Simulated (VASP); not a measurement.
# Pb (Lead): pressure against volume, fitted and tested on a withheld row

System: Pb (Lead), 1 Pb in the cell, space group Fm-3m. From the study “A VASP study of Pb (Lead) (PBEsol): structure first, properties next”.

Method: PBEsol; plane waves and PAW (Pb_d) (VASP 6.6.1). Settings shared by all rows: PAW datasets (Pb_d), PAW release PBE 64, 7×7×7 k-mesh, ENCUT 400 eV, ISMEAR 1, SIGMA 0.2 eV. Spin-orbit coupling is left out, and with elements this heavy it would split and shift bands near the Fermi level. The k-sampling is coarse for a metal, so the Fermi level, pressures and the shape of the cell carry errors. All values are for a static lattice at zero temperature.

Each row is one run; the cell is scaled evenly and the fractional positions agree within 0.0002.

Computed values, one withheld:

```
volume (Å³/atom)  pressure (GPa)
          28.452           3.485
          29.057           2.166
          29.662           1.024
          30.268           0.016
          30.873          -0.853
          31.478          -1.659
          32.084               ?
```

Q: Fit the rows given and predict the pressure at volume = 32.084 Å³/atom.

**Law.** The bulk modulus is B = −dP/d ln V, and it changes with volume, so the pressure is fitted as a parabola in u = ln(V/30.268). In symbols, P = c0 + c1 u + c2 u², with pressure in GPa.

**Fit.** Least squares on 6 rows gives c0 = 0.013217, c1 = -47.5902 and c2 = 134.923.

```
volume (Å³/atom)          u  computed      fit  computed − fit
          28.452  -0.061873     3.485   3.4743          0.0107
          29.057  -0.040832     2.166   2.1813         -0.0153
          29.662  -0.020224     1.024   1.0309         -0.0069
          30.268          0     0.016   0.0132          0.0028
          30.873   0.019791    -0.853  -0.8758          0.0228
          31.478   0.039198    -1.659  -1.6449         -0.0141
```

At V = 30.268, where u = 0, the slope gives B = −dP/d ln V = 47.6 GPa. The fit crosses zero pressure at u = 2.8e-4, V = 30.28 Å³/atom.

**Prediction.** At volume = 32.084 Å³/atom, u = 0.058266, so the law predicts -2.3016 GPa. The computed value is -2.371 GPa, 0.0694 below the prediction (3.0 % of it). The row lies beyond the fitted rows, so this is an extrapolation. The miss is 5.1 times the rms residual of the fit, 0.0137.

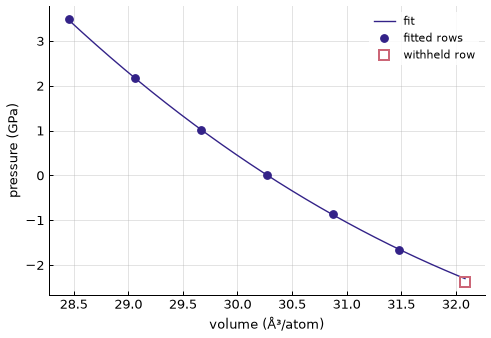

The rows, the fitted law and the withheld row.

Wall times in the study that this comes from, which may hold more runs than are used here (VASP, SCF, PBEsol, Pb, 1 atom, k-mesh 7×7×7, cutoff 400 eV): 5 runs, 2.8 to 3.4 s each, on 2 MPI ranks of Intel Xeon Platinum 8488C (Sapphire Rapids), shared host.

[Lines on the potential files, build, host, timing and source positions are cut from VASP's logs without a mark.]

[Logs are printed without paths, hosts, clocks, repeated set-up lines and the standing remarks that a program may print on its own settings, such as how far it seeks lower states.]

[Hosts, paths, dates, database ids (printed as entryN), source tags and the programs' standing remarks are cut or masked in the printed files.]

[A measured line is paired with the nearest computed mode of its activity, which favours agreement.]

[In band tables of VASP the shares of atoms and orbitals are scaled to a sum of 1 inside the atoms' spheres.]
